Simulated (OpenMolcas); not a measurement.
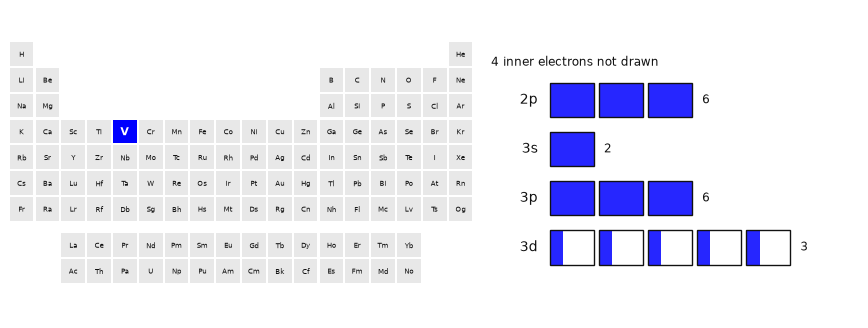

Left, the place of vanadium in the periodic table; right, the outer shells of the leading configuration of the lowest level: a box for each of the 2l + 1 orbitals, shaded by the share of the shell that is filled, with the electron count at the right.

# Multiconfigurational calculation: V²⁺ (part 1 of 2)

System: V²⁺, among 6 point charges of −1 e at 1.98 Å, tetragonal octahedron (D4h), axial distortion 0.97, whose field is part of the energies.
Method: state-averaged CASSCF, active space 3 electrons in the shell 3d, basis ANO-RCC-VDZP, DKH2 scalar Hamiltonian, spin-orbit coupling by RASSI with atomic mean-field integrals (OpenMolcas).

**Input**
```
&GATEWAY
Coord
1

V 0.0 0.0 0.0
Basis=ANO-RCC-VDZP
Group=XYZ
NoMove
AngMom=0.0 0.0 0.0
AMFI
XField
3 Angstrom 0
1.980000 0.000000 0.000000 -1.000000
0.000000 1.980000 0.000000 -1.000000
0.000000 0.000000 1.920600 -1.000000
&SEWARD
&RASSCF
FileOrb=start.orb
Symmetry=1
Spin=4
nActEl=3 0 0
Inactive=3 6
Ras2=5 0
CIRoot=10 10 1
SDav=10
CIMx=300
Iter=120 100
PrWF=0.3
OrbListing=Nothing
MaxOrb=0
SupSym
1
10 4 5 6 7 8 11 12 13 14 15
0
>>> COPY $Project.JobIph JOB001
&RASSCF
FileOrb=start.orb
Symmetry=1
Spin=2
nActEl=3 0 0
Inactive=3 6
Ras2=5 0
CIRoot=40 40 1
SDav=40
CIMx=300
Iter=120 100
PrWF=0.3
OrbListing=Nothing
MaxOrb=0
SupSym
1
10 4 5 6 7 8 11 12 13 14 15
0
>>> COPY $Project.JobIph JOB002
&RASSI
NrOfJobIphs=2 10 40
1 2 3 4 5 6 7 8 9 10
1 2 3 4 5 6 7 8 9 10 11 12 13 14 15 16 17 18 19 20 21 22 23 24 25 26 27
28 29 30 31 32 33 34 35 36 37 38 39 40
IphNames
JOB001
JOB002
EJob
SpinOrbit
DIPRint=1.0
SOCoupling=1000.0
Subsets=2
Property=9
'ANGMOM' 1 'ANGMOM' 2 'ANGMOM' 3 'MLTPL  1' 1 'MLTPL  1' 2 'MLTPL  1' 3
'AMFI' 1 'AMFI' 2 'AMFI' 3
SOProperty=3
'ANGMOM' 1 'ANGMOM' 2 'ANGMOM' 3
```

The file start.orb holds starting orbitals from an earlier step. A driver script formed the levels outside the program, from RASSI's spin-orbit matrix and the active-space energies, averaged over the components of each term or state.

Hardware: 1 thread of Arm Neoverse V2, 24 GiB of memory available, shared host.

Run as:
```bash
OMP_NUM_THREADS=1 MOLCAS_MEM=1689 MOLCAS_PROJECT=a pymolcas a.inp > a.log  # once for each step of the input, in one work folder
```

**Log (extracts)**
```
--- SEWARD ---
Basis set label: V.ANO-RCC...5S4P2D1F.

      Electronic valence basis set:
      ------------------
      Associated Effective Charge  23.000000 au
      Associated Actual Charge     23.000000 au
      Nuclear Model: Point charge

      Shell  nPrim  nBasis  Cartesian Spherical Contaminant
         s      21       5        X
         p      15       4        X
         d      10       2                 X
         f       6       1                 X
                  Relativistic Douglas-Kroll-Hess integrals:
                    - DKH order of Hamiltonian: 2
                    - DKH order of Properties : 0
                  Atomic mean-field integrals
--- RASSCF ---
Wave function specifications:
      -----------------------------

      Number of closed shell electrons          18
      Number of electrons in active shells       3
      Max number of holes in RAS1 space          0
      Max nr of electrons in RAS3 space          0
      Number of inactive orbitals                9
      Number of active orbitals                  5
      Number of secondary orbitals              20
      Spin quantum number                      1.5
      State symmetry                             1
Orbital specifications:
      -----------------------

      Symmetry species                           1   2
                                                ag  au
      Frozen orbitals                            0   0
      Inactive orbitals                          3   6
      Active orbitals                            5   0
      RAS1 orbitals                              0   0
      RAS2 orbitals                              5   0
      RAS3 orbitals                              0   0
      Secondary orbitals                         7  13
      Deleted orbitals                           0   0
      Number of basis functions                 15  19
      Number of CSFs                            10
      Number of root(s) required                10
      Iter CI   SX   CI       RASSCF       Energy    max ROT     max BLB   max BLB  Level Ln srch  Step   QN
          iter iter root      energy       change     param      element    value   shift minimum  type update
 Nr of preliminary CI iterations:   1
        1   1    6    0  -950.60379181    0.00E+00  -1.79E-01*   6  12 2 -1.25E-01*  0.00   0.00    SX    NO
        2   1    6    0  -950.62982146   -2.60E-02*  1.12E-01*   4  10 2  1.27E-01*  0.01   0.00    SX    NO
        3   1    6    0  -950.63280323   -2.98E-03* -9.25E-02    6  12 2 -8.92E-02*  0.00   0.00    SX    NO
        4   1    6    0  -950.63785910   -5.06E-03*  7.38E-02    4  10 2  7.51E-02*  0.00   0.00    SX    NO
        5   1    6    0  -950.63882292   -9.64E-04* -3.05E-02    6  12 2 -6.10E-02*  0.00   0.52    LS   YES
        6   1    5    0  -950.64377687   -4.95E-03* -6.77E-03    6  12 2 -4.13E-03*  0.00   1.15    QN   YES
        7   1    4    0  -950.64387545   -9.86E-05*  1.94E-04    5  11 2  9.47E-04*  0.00   0.95    QN   YES
        8   1    4    0  -950.64387601   -5.61E-07* -2.34E-05    5  11 2  9.39E-05   0.00   1.08    QN   YES
        9   1    3    0  -950.64387601   -7.46E-09  -2.43E-06    5   8 2 -2.71E-06   0.00   1.04    QN   YES
      Convergence after  9 iterations
       10   1    3    0  -950.64387601   -1.91E-11  -2.43E-06    6  12 2 -2.72E-07   0.00   1.04    QN   YES
      Natural orbitals and occupation numbers for root  1
      sym 1:   1.000000   1.000000   0.000000   1.000000   0.000000
      Natural orbitals and occupation numbers for root  2
      sym 1:  -0.000000   1.000000  -0.000000   1.000000   1.000000
      Natural orbitals and occupation numbers for root  3
      sym 1:   0.997892   0.997892   1.000000   0.002108   0.002108
::    RASSCF root number  1 Total energy:   -950.69057933
::    RASSCF root number  2 Total energy:   -950.66905843
::    RASSCF root number  3 Total energy:   -950.66799721
::    RASSCF root number  4 Total energy:   -950.66799721
::    RASSCF root number  5 Total energy:   -950.65103067
::    RASSCF root number  6 Total energy:   -950.65103067
::    RASSCF root number  7 Total energy:   -950.65072975
::    RASSCF root number  8 Total energy:   -950.59773868
::    RASSCF root number  9 Total energy:   -950.59773868
::    RASSCF root number 10 Total energy:   -950.59485948
--- RASSCF ---
Wave function specifications:
      -----------------------------

      Number of closed shell electrons          18
      Number of electrons in active shells       3
      Max number of holes in RAS1 space          0
      Max nr of electrons in RAS3 space          0
      Number of inactive orbitals                9
      Number of active orbitals                  5
      Number of secondary orbitals              20
      Spin quantum number                      0.5
      State symmetry                             1
Orbital specifications:
      -----------------------

      Symmetry species                           1   2
                                                ag  au
      Frozen orbitals                            0   0
      Inactive orbitals                          3   6
      Active orbitals                            5   0
      RAS1 orbitals                              0   0
      RAS2 orbitals                              5   0
      RAS3 orbitals                              0   0
      Secondary orbitals                         7  13
      Deleted orbitals                           0   0
      Number of basis functions                 15  19
      Number of CSFs                            40
      Number of root(s) required                40
      Iter CI   SX   CI       RASSCF       Energy    max ROT     max BLB   max BLB  Level Ln srch  Step   QN
          iter iter root      energy       change     param      element    value   shift minimum  type update
 Nr of preliminary CI iterations:   1
        1   1    3    0  -950.54939466    0.00E+00  -3.20E-02    6  13 1 -1.12E-02*  0.00   0.00    SX    NO
        2   1    5    0  -950.55003938   -6.45E-04* -2.13E-02    5  11 2 -2.45E-02*  0.00   0.00    SX    NO
        3   1    5    0  -950.55022021   -1.81E-04*  1.93E-02    5  11 2  1.80E-02*  0.00   0.00    SX    NO
        4   1    5    0  -950.55031585   -9.56E-05*  1.65E-02    5  11 2 -1.58E-02*  0.00   0.00    SX    NO
        5   1    5    0  -950.55040610   -9.02E-05* -7.33E-03    5  11 2  1.35E-02*  0.00   0.54    LS   YES
        6   1    4    0  -950.55062694   -2.21E-04*  1.74E-04    6  12 2  5.29E-04*  0.00   1.03    QN   YES
        7   1    3    0  -950.55062715   -2.17E-07*  3.58E-06    6  12 2  1.80E-05   0.00   1.02    QN   YES
        8   1    2    0  -950.55062715   -1.85E-10   8.16E-07    6  12 2  1.27E-06   0.00   1.09    QN   YES
      Convergence after  8 iterations
        9   1    2    0  -950.55062715   -4.66E-12   8.16E-07    6  12 2 -1.27E-07   0.00   1.09    QN   YES
      Natural orbitals and occupation numbers for root  1
      sym 1:   1.012459   0.087419   0.043168   0.928477   0.928477
      Natural orbitals and occupation numbers for root  2
      sym 1:   0.912913   0.051758   0.077623   0.978853   0.978853
      Natural orbitals and occupation numbers for root  3
      sym 1:   0.957236   0.862397   0.049896   0.957236   0.173234
::    RASSCF root number  1 Total energy:   -950.61771667
::    RASSCF root number  2 Total energy:   -950.61729228
::    RASSCF root number  3 Total energy:   -950.61435195
::    RASSCF root number  4 Total energy:   -950.61428780
::    RASSCF root number  5 Total energy:   -950.61428780
::    RASSCF root number  6 Total energy:   -950.60448018
::    RASSCF root number  7 Total energy:   -950.59882755
::    RASSCF root number  8 Total energy:   -950.59869786
::    RASSCF root number  9 Total energy:   -950.59869786
::    RASSCF root number 10 Total energy:   -950.59014343
::    RASSCF root number 11 Total energy:   -950.59014343
::    RASSCF root number 12 Total energy:   -950.58843182
::    RASSCF root number 13 Total energy:   -950.58737002
::    RASSCF root number 14 Total energy:   -950.58615398
::    RASSCF root number 15 Total energy:   -950.58615398
::    RASSCF root number 16 Total energy:   -950.58085918
::    RASSCF root number 17 Total energy:   -950.57945216
::    RASSCF root number 18 Total energy:   -950.57048658
::    RASSCF root number 19 Total energy:   -950.57048658
::    RASSCF root number 20 Total energy:   -950.56824777
::    RASSCF root number 21 Total energy:   -950.56449615
::    RASSCF root number 22 Total energy:   -950.56292718
::    RASSCF root number 23 Total energy:   -950.56292718
::    RASSCF root number 24 Total energy:   -950.55773263
::    RASSCF root number 25 Total energy:   -950.55773263
::    RASSCF root number 26 Total energy:   -950.55474367
::    RASSCF root number 27 Total energy:   -950.54242813
::    RASSCF root number 28 Total energy:   -950.53941954
::    RASSCF root number 29 Total energy:   -950.51885774
::    RASSCF root number 30 Total energy:   -950.51674421
```

(Continued in part 2.) Outcome of the run: converged.

Time and hardware: the OpenMolcas run behind this took 8.8 s (wall time) on one thread of Arm Neoverse V2. The machine was shared with other jobs, which can slow a run.
